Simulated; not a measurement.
**Run report: Mn2B, single-point calculation**

System: Mn2B (I4/mcm, 6 atoms in the cell).
Method: DFT LDA, scalar-relativistic, plane waves, PAW, spin-polarised.

The structure derives from an entry of the Crystallography Open Database. Figures and captions count atoms from 1; the log counts them from 0 in places.

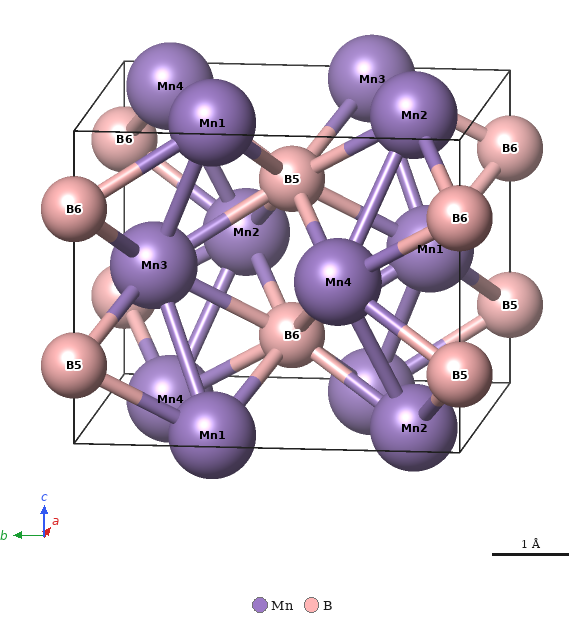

**Figure 1.** The structure as given in the input (ball-and-stick view of the cell 2 times as large as that of the calculation, set on its symmetry axes, seen at an oblique angle; atoms are numbered from 1 in the order of the input). An atom can appear more than once, as a periodic image.

Summary

```csv
quantity,value
outcome,converged
space group (tolerance 0.01 Å),I4/mcm (140)
electrons treated,66
free energy,−15667.0405 eV
Fermi energy,18.146 eV
gap on the k-point mesh,none (metallic)
net moment of the cell,0.00 μB
integrated absolute moment,3.01 μB
pressure,−30.24 GPa
largest force (length of the vector),0.265 eV/Å
hardware,"2 threads of Arm Neoverse N1, 98 GiB of memory available, shared host"
wall time,4.3 min (CPU time 8.5 min)
peak memory,1.1 GiB
```

Notes on the run: the search outside the symmetry group is no proof of a minimum. The cell is under a tension of 30 GPa at this level, so it is not at its equilibrium volume.

Input
```yaml
crystal:
  lattice:
    - [-2.574, 2.574, 2.104]
    - [2.574, -2.574, 2.104]
    - [2.574, 2.574, -2.104]
  atoms:
    - { symbol: Mn, position: [0.663, 0.163, 0.826], spin: -1.1 }
    - { symbol: Mn, position: [0.163, 0.337, 0.5], spin: 1.1 }
    - { symbol: Mn, position: [0.337, 0.837, 0.174], spin: 1.1 }
    - { symbol: Mn, position: [0.837, 0.663, 0.5], spin: -1.1 }
    - { symbol: B, position: [0.25, 0.25, 0.0] }
    - { symbol: B, position: [0.75, 0.75, 0.0] }
magnetization:
  spin_polarized: true
basis:
  ecutwfc: 420
  fft_grid_basis: typed
kpoints:
  mp_grid: { grid: [10, 10, 10] }
hamiltonian:
  xc: lda
  pseudopotentials: { kind: paw }
scf:
  occupations: { method: gaussian, width: 0.05 }
output:
  forces: true
  stress: true
  eigenvalues: true
  bader: true
  write_density: true
  volumetric_format: npy
  populations: true
```

Run as:
```bash
dft run input.yaml --threads 2 --pin off --max-ram 4096MiB --backend cpu --events-out ev --progress --plain --runs-dir out
```

Log
```
Engine: dft, aarch64-unknown-linux-gnu
Pseudopotentials: kind: paw
Pseudopotential: Mn, paw, valence charge 15, recommended cutoff 420 eV (normal), Mn.paw
Pseudopotential: B, paw, valence charge 3, recommended cutoff 420 eV (normal), B.paw
Functional definition: SPW92
  exchange = slater_x
  correlation = pw_c
Crystal: 6 atoms, lattice volume = 55.760 Å³
Basis set: ecut = 420 eV, 1079 PW (Γ)
Bands: 43, of which v1, the nominal top of the filled ones, is band 33 counted from 1 (32 counted from 0)
Symmetry: 4 space group operations
Space group: Ima2 (ITA 46), of the structure as read, at distance tolerance 3.8e-5 Å
Magnetic group: BNS 72.541 (UNI 639), of the structure as read, at distance tolerance 3.8e-5 Å
k-points: 171 of 1000 (time reversal used)
Non-local potential: Mn, projectors of the file, l = 0: 3, l = 1: 2, l = 2: 3, l = 3: 1
Non-local potential: B, projectors of the file, l = 0: 2, l = 1: 2, l = 2: 1
PAW form: soft (Blöchl's): semilocal exchange-correlation on the pseudo side does not see the compensation charge
PAW frozen core: Mn, regenerated for the run's functional, and the local potential with it (the file was generated under x = pbe(κ = 0.804, μ = 0.2195149727645171), c = pbe(β = 0.06672455060314922))
PAW frozen core: B, regenerated for the run's functional, and the local potential with it (the file was generated under x = pbe(κ = 0.804, μ = 0.2195149727645171), c = pbe(β = 0.06672455060314922))
PAW one-centre angular grid: Mn, 590 points (default); XC on 64 Gauss nodes
PAW one-centre angular grid: B, 110 points (default); XC on 64 Gauss nodes
Initial density: superposition of atomic densities (chi_scale 0.1, normalization cell)
Starting moments: Σ|m| = 4.4 μB on 4 of 6 sites
Starting magnetic order: antiferromagnet; an inversion exchanges its spin sublattices: spin-degenerate at every k-point
Initial wavefunctions: pseudopotential atomic-orbital guess
Functional: x = slater, c = lda
SCF iter   1: F=—  HF=-15672.149834 eV  |F-HF|=—  |Δ(HF+E_count)|=         —  Δρ=1.18e-1 (↑1.18e-1 ↓1.18e-1)  dr2=1.75e1  dr2_m=2.73e0  M=-0.000 μB ∫|m|=1.177 μB  β_m=0.30  ethr=3.10e-3  ⟨swp⟩=6.3  Hψ=50470  notcnv=0  defer=5
Mixer restart at iter 1: flushing history
preconditioner: auto → Kerker (q_TF=auto, 2.806 Å⁻¹)  [metal: Δε(μ)=0.005 eV  Ē_g=6.384 eV  σ=0.050 eV  W_gap=0.06  n_scr=16 (ndim 8)  ℏωp=29.0 eV  f_vac=0.000  D(μ)=4.41/eV (n_scr^D=46)]
spin=Collinear: Kerker preconditioning applied to the charge; magnetization (m = ρ↑ − ρ↓) channel mixes plain (no charge-response kernel on spin).
SCF iter   2: F=—  HF=-15664.370529 eV  |F-HF|=—  |Δ(HF+E_count)|=    7.78e0  Δρ=3.71e-2 (↑3.71e-2 ↓3.71e-2)  dr2=2.18e0  dr2_m=2.41e-1  M=-0.000 μB ∫|m|=2.351 μB  β_m=0.36  ethr=3.10e-3  ⟨swp⟩=3.0  Hψ=32057  notcnv=0  defer=540
SCF iter   3: F=—  HF=-15664.864915 eV  |F-HF|=—  |Δ(HF+E_count)|=   4.94e-1  Δρ=1.17e-2 (↑1.17e-2 ↓1.17e-2)  dr2=7.46e-2  dr2_m=1.58e-2  M=0.000 μB ∫|m|=2.976 μB  β_m=0.63  ethr=3.10e-3  ⟨swp⟩=2.0  Hψ=21102  notcnv=0  defer=548
SCF iter   4: F=—  HF=-15666.765577 eV  |F-HF|=—  |Δ(HF+E_count)|=    1.90e0  Δρ=9.18e-3 (↑9.18e-3 ↓9.18e-3)  dr2=1.46e-1  dr2_m=6.52e-3  M=0.000 μB ∫|m|=3.075 μB  β_m=0.82  ethr=1.13e-4  ⟨swp⟩=3.0  Hψ=31018  notcnv=0  defer=546
SCF iter   5: F=—  HF=-15667.033486 eV  |F-HF|=—  |Δ(HF+E_count)|=   2.68e-1  Δρ=1.78e-3 (↑1.78e-3 ↓1.78e-3)  dr2=9.95e-3  dr2_m=1.12e-4  M=-0.000 μB ∫|m|=2.984 μB  β_m=0.89  ethr=1.13e-4  ⟨swp⟩=3.0  Hψ=25897  notcnv=0  defer=546
SCF iter   6: F=—  HF=-15667.040365 eV  |F-HF|=—  |Δ(HF+E_count)|=   6.88e-3  Δρ=6.06e-4 (↑6.06e-4 ↓6.02e-4)  dr2=8.35e-4  dr2_m=8.01e-5  M=0.000 μB ∫|m|=2.975 μB  β_m=0.94  ethr=1.51e-5  ⟨swp⟩=2.1  Hψ=20688  notcnv=0  defer=542
SCF iter   7: F=—  HF=-15667.040492 eV  |F-HF|=—  |Δ(HF+E_count)|=   1.26e-4  Δρ=5.17e-4 (↑5.02e-4 ↓5.17e-4)  dr2=1.69e-5  dr2_m=1.25e-4  M=-0.000 μB ∫|m|=2.989 μB  β_m=0.97  ethr=1.27e-6  ⟨swp⟩=2.0  Hψ=20340  notcnv=0  defer=542
SCF iter   8: F=—  HF=-15667.040473 eV  |F-HF|=—  |Δ(HF+E_count)|=   1.83e-5  Δρ=2.75e-4 (↑2.75e-4 ↓2.23e-4)  dr2=2.18e-5  dr2_m=2.59e-5  M=0.000 μB ∫|m|=3.002 μB  β_m=0.99  ethr=2.56e-8  ⟨swp⟩=2.0  Hψ=23013  notcnv=0  defer=542
SCF iter   9: F=—  HF=-15667.040470 eV  |F-HF|=—  |Δ(HF+E_count)|=   3.37e-6  Δρ=1.12e-4 (↑5.58e-5 ↓1.12e-4)  dr2=1.37e-5  dr2_m=4.87e-7  M=-0.000 μB ∫|m|=3.007 μB  β_m=0.75  ethr=2.56e-8  ⟨swp⟩=2.0  Hψ=24737  notcnv=0  defer=542
SCF iter  10: F=—  HF=-15667.040468 eV  |F-HF|=—  |Δ(HF+E_count)|=   1.66e-6  Δρ=3.40e-5 (↑3.40e-5 ↓1.86e-5)  dr2=6.71e-7  dr2_m=2.09e-7  M=0.000 μB ∫|m|=3.007 μB  β_m=0.87  ethr=2.08e-8  ⟨swp⟩=2.0  Hψ=19129  notcnv=0  defer=542
SCF iter  11: F=—  HF=-15667.040469 eV  |F-HF|=—  |Δ(HF+E_count)|=   1.16e-6  Δρ=2.47e-5 (↑2.47e-5 ↓2.39e-5)  dr2=4.30e-7  dr2_m=1.94e-7  M=0.000 μB ∫|m|=3.008 μB  β_m=0.94  ethr=1.02e-9  ⟨swp⟩=2.0  Hψ=19160  notcnv=0  defer=542
SCF iter  12: F=—  HF=-15667.040469 eV  |F-HF|=—  |Δ(HF+E_count)|=   5.79e-8  Δρ=5.31e-6 (↑5.31e-6 ↓4.80e-6)  dr2=4.20e-8  dr2_m=4.65e-9  M=-0.000 μB ∫|m|=3.009 μB  β_m=0.94  ethr=6.51e-10  ⟨swp⟩=2.0  Hψ=20570  notcnv=0  defer=542
SCF iter  13: F=-15667.040469 eV  HF=-15667.040469 eV  |F-HF|=3.59e-9  |Δ(HF+E_count)|=   1.94e-8  Δρ=1.51e-6 (↑1.51e-6 ↓1.41e-6)  dr2=4.11e-9  dr2_m=1.53e-10  M=-0.000 μB ∫|m|=3.009 μB  ethr=6.36e-11  ⟨swp⟩=8.0  Hψ=52838  notcnv=0
SCF 1 converged in 13 iterations: F = -15667.040469 eV  dr2 = 4.11e-9
  greatest PAW one-centre occupation: 1.000 electrons in one spin orbital (limit 2), on the Mn atom at site 1 (counted from 0), in its partial waves of l = 1
Symmetry: 2 space group operations
k-points: 282 of 1000 (time reversal used)
Initial density: read from a saved state, or passed on in memory by an earlier SCF of this step, an earlier step, the calling program or the single point that the run made first
Starting moments: Σ|m| = 4.4 μB on 4 of 6 sites; this step starts from the density that it was given
Initial wavefunctions: those read from a saved state, or passed on in memory by an earlier step or the calling program
iter 1 solved again at ethr=6.20e-12 eV; its pass at ethr=1.52e-6 eV (dr2=4.09e-9 eV) is discarded
SCF iter   1: F=—  HF=-15667.040469 eV  |F-HF|=—  |Δ(HF+E_count)|=         —  Δρ=1.50e-6 (↑1.50e-6 ↓1.40e-6)  dr2=4.09e-9  dr2_m=1.53e-10  M=-0.000 μB ∫|m|=3.009 μB  ethr=6.20e-12  ⟨swp⟩=1.0  Hψ=106074  notcnv=0
preconditioner: auto → Kerker (q_TF=auto, 2.806 Å⁻¹)  [metal: Δε(μ)=0.002 eV  Ē_g=5.262 eV  σ=0.050 eV  W_gap=0.02  n_scr=16 (ndim 8)  ℏωp=29.0 eV  f_vac=0.000  D(μ)=4.23/eV (n_scr^D=46)]
spin=Collinear: Kerker preconditioning applied to the charge; magnetization (m = ρ↑ − ρ↓) channel mixes plain (no charge-response kernel on spin).
SCF iter   2: F=-15667.040469 eV  HF=-15667.040469 eV  |F-HF|=8.20e-8  |Δ(HF+E_count)|=   1.18e-8  Δρ=6.29e-6 (↑6.29e-6 ↓5.95e-6)  dr2=8.63e-8  dr2_m=2.72e-11  M=0.000 μB ∫|m|=3.009 μB  ethr=6.20e-12  ⟨swp⟩=1.2  Hψ=86503  notcnv=0
SCF 2 converged in 2 iterations: F = -15667.040469 eV  dr2 = 8.63e-8
  greatest PAW one-centre occupation: 1.000 electrons in one spin orbital (limit 2), on the Mn atom at site 3 (counted from 0), in its partial waves of l = 1
SCF converged after 13 iterations
Magnetization: -0.0000 μB (33.0000 up, 33.0000 down)
Absolute magnetization: 3.0098 μB (∫|ρ↑−ρ↓|, with the PAW one-centre terms)
Spin contamination: 0.6835 ħ² per cell (⟨S²⟩ above its minimum at these occupations)
Per-site moments (μB) at R_I (Å): [(-0.6807822483687485, 0.9056820374530704), (0.6807822082189207, 0.9056820374530705), (0.680782208218921, 0.9056820374530705), (-0.680782248368748, 0.9056820374530705), (-1.803510731422955e-8, 0.8679), (-1.8035107485024837e-8, 0.8679)]
Free energy (F): -15667.040469 eV
Harris-Foulkes:  -15667.040469 eV  (|F-HF|=3.59e-9)
Internal energy: -15667.035181 eV  (E = F + TS)
E sigma→0 (E₀):  -15667.037825 eV
Entropy (-TS):   -0.005288 eV (-0.881 meV/atom)
Fermi energy:    18.145933 eV
--- Per-component energies (eV) ---
  E_band       = -695.021673
  E_kinetic    = 1328.289750
  E_local      = -6994.361656  (includes V_loc(G=0)·N_el)
  E_nonlocal   = 985.042787
  E_hartree    = 2916.717422
  E_xc         = -524.726687
  E_vxc        = -669.282100  (∫ρ·V_xc dr)
  E_paw        = -5100.044372  (= ΣΔE_a)
  E_vpaw       = -1178.151592  (= ΣTr[D̂ρ^β])
  E_aug_tail   = -0.000047  (compensation charges beyond the density's cutoff)
  E_ewald      = -8279.579859
  E_core_change = 1.627481  (= ΣΔE_core)
  E_smearing   = -0.005288  (= −TS)
  E_closure    = 0.000000  (closes the sum)
  Σ components = -15667.040469   (vs F -15667.040469, Δ=0.00e0)
--- Forces (eV/Å), atoms counted from 1 ---
  atom   1  Mn    -0.10232084    -0.24423227     0.00000000
  atom   2  Mn     0.10232143    -0.24423232     0.00000000
  atom   3  Mn     0.10232143     0.24423232     0.00000000
  atom   4  Mn    -0.10232084     0.24423227     0.00000000
  atom   5  B     -0.00000068     0.00000000     0.00000000
  atom   6  B     -0.00000068     0.00000000     0.00000000
  max |Σ_I F_I| component: 1.78e-7 eV/Å
--- Stress (GPa, compression-positive) ---
      -31.368309       0.000000       0.000000
        0.000000     -30.674460       0.000000
        0.000000       0.000000     -28.681770
  P = ⅓ Tr σ = -30.2415 GPa (-302.415 kbar)
--- Band table (eV; the first three rows and the last of 342) ---
  k-point 0 ↑: bands = ["-60.9617", "-60.9206", "-60.1802", "-60.1478", "-30.1580", "-30.1260", "-30.0878", "-30.0852", "-30.0466", "-30.0280", "-29.4054", "-29.3712", "-29.3110", "-29.2381", "-29.2150", "-29.1874", "6.3771", "12.0577", "13.4362", "13.7141", "13.9719", "13.9859", "14.8241", "14.9805", "14.9861", "15.2038", "15.2787", "15.6580", "16.9408", "17.1935", "17.2535", "17.4511", "17.5946", "18.2546", "18.5506", "18.5833", "19.1816", "20.0551", "20.9261", "20.9542", "22.2762", "22.3064", "23.1500"]
  k-point 1 ↑: bands = ["-60.9608", "-60.9212", "-60.1799", "-60.1485", "-30.1570", "-30.1276", "-30.0888", "-30.0846", "-30.0459", "-30.0260", "-29.4033", "-29.3707", "-29.3089", "-29.2421", "-29.2175", "-29.1878", "6.4735", "12.1033", "13.2359", "13.2640", "14.1535", "14.3032", "14.8520", "14.9387", "14.9821", "15.1534", "15.3050", "15.6251", "16.9727", "17.1925", "17.2656", "17.3587", "17.5460", "18.3297", "18.5529", "18.6477", "19.1908", "19.9856", "20.5706", "20.9806", "22.1371", "22.2089", "23.2750"]
  k-point 2 ↑: bands = ["-60.9581", "-60.9229", "-60.1790", "-60.1504", "-30.1523", "-30.1308", "-30.0972", "-30.0772", "-30.0457", "-30.0217", "-29.3998", "-29.3678", "-29.3034", "-29.2542", "-29.2219", "-29.1890", "6.7499", "12.2331", "12.5962", "12.9352", "14.3305", "14.4184", "14.8997", "14.9607", "15.0258", "15.1210", "15.3842", "15.5182", "17.0498", "17.1818", "17.2257", "17.3160", "17.4193", "18.4685", "18.5297", "18.7984", "19.2159", "19.8687", "19.9477", "20.9975", "21.7650", "22.0668", "23.4396"]
  k-point 170 ↓: bands = ["-60.9388", "-60.9363", "-60.1692", "-60.1665", "-30.1749", "-30.1576", "-30.1356", "-30.0576", "-29.9950", "-29.9842", "-29.4338", "-29.3188", "-29.3118", "-29.2708", "-29.2266", "-29.1974", "8.8380", "11.2838", "11.9499", "11.9504", "13.9009", "14.3853", "14.3854", "14.9514", "15.2948", "15.8763", "16.1989", "16.2367", "16.4375", "16.5543", "16.9693", "17.3169", "17.6980", "17.8423", "18.5476", "19.0316", "19.0337", "19.0659", "19.3292", "19.3616", "19.4802", "20.9738", "25.1153"]
--- Löwdin populations: 6 sites ---
  site symbol       q [e]    m [muB]
     0     Mn     14.5132    -0.7604
     1     Mn     14.5132     0.7604
     2     Mn     14.5132     0.7604
     3     Mn     14.5132    -0.7604
     4      B      3.7252    -0.0000
     5      B      3.7252    -0.0000
  spilling = 0.007528 (of n_electrons = 66.000000)
--- Bader charges: 6 sites ---
  site symbol  charge [e]  shift [e]    m [muB]
     0     Mn      0.3005     0.0017    -0.7378
     1     Mn      0.3005     0.0017     0.7378
     2     Mn      0.3005     0.0017     0.7378
     3     Mn      0.3005     0.0017    -0.7378
     4      B     -0.6011     0.0033     0.0000
     5      B     -0.6009     0.0033     0.0000
  estimated error of the sums over rays = 4.3e-4 e
```

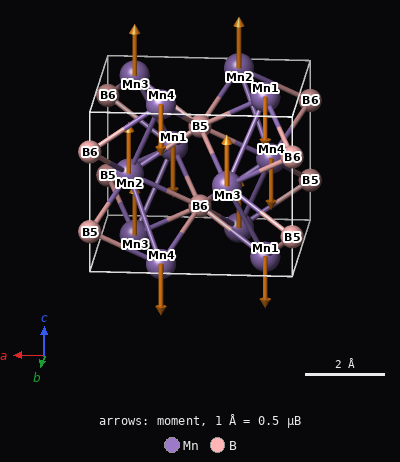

**Figure 2.** Magnetic moments of the sites as orange arrows (ball-and-stick view of the cell 2 times as large as that of the calculation, set on its symmetry axes, seen at an oblique angle; atoms are numbered from 1 in the order of the input); small moments hardly show. The run is collinear, so the axis drawn is arbitrary. Site moments: Mn1, Mn4 (−0.68 μB); Mn2, Mn3 (0.68 μB). They are counted near the atoms and needn't add up to the moment of the cell.

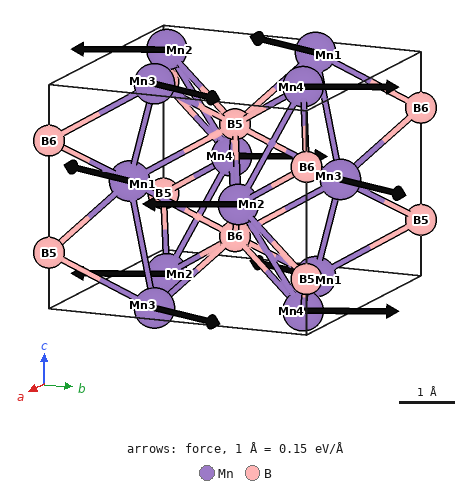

**Figure 3.** Forces on the atoms as black arrows (ball-and-stick view of the cell 2 times as large as that of the calculation, set on its symmetry axes, seen slightly off an axis; atoms are numbered from 1 in the order of the input). The largest act on all 4 Mn atoms (0.26 eV/Å). The geometry is not a stationary point of this energy.

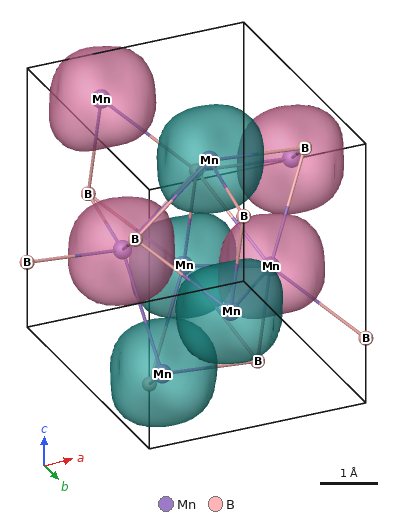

**Figure 4.** Isosurfaces of the spin density at +0.03 (teal) and −0.03 e/Å³ (pink), seen at an oblique angle. Sticks mark near contacts. The outline is the cell set on symmetry axes of the magnetic structure. The cell of the calculation (6 atoms) carries 0.0 μB net. In a PAW calculation such maps are meaningful between the atoms, not at the nuclei.

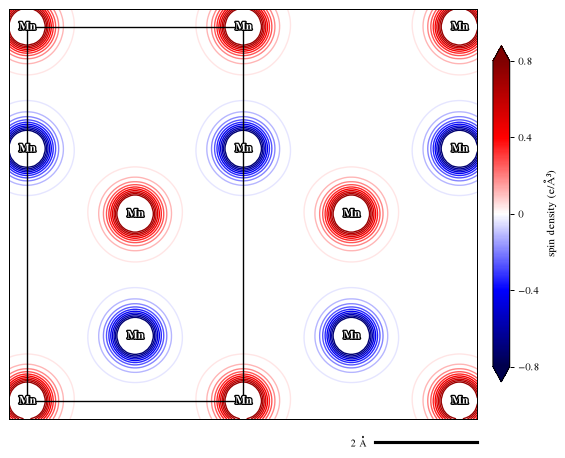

**Figure 5.** Spin density (up minus down) on the (011) plane of the conventional cell of the magnetic structure. Atoms in the plane: Mn. The cell of the calculation (6 atoms) carries 0.0 μB net.
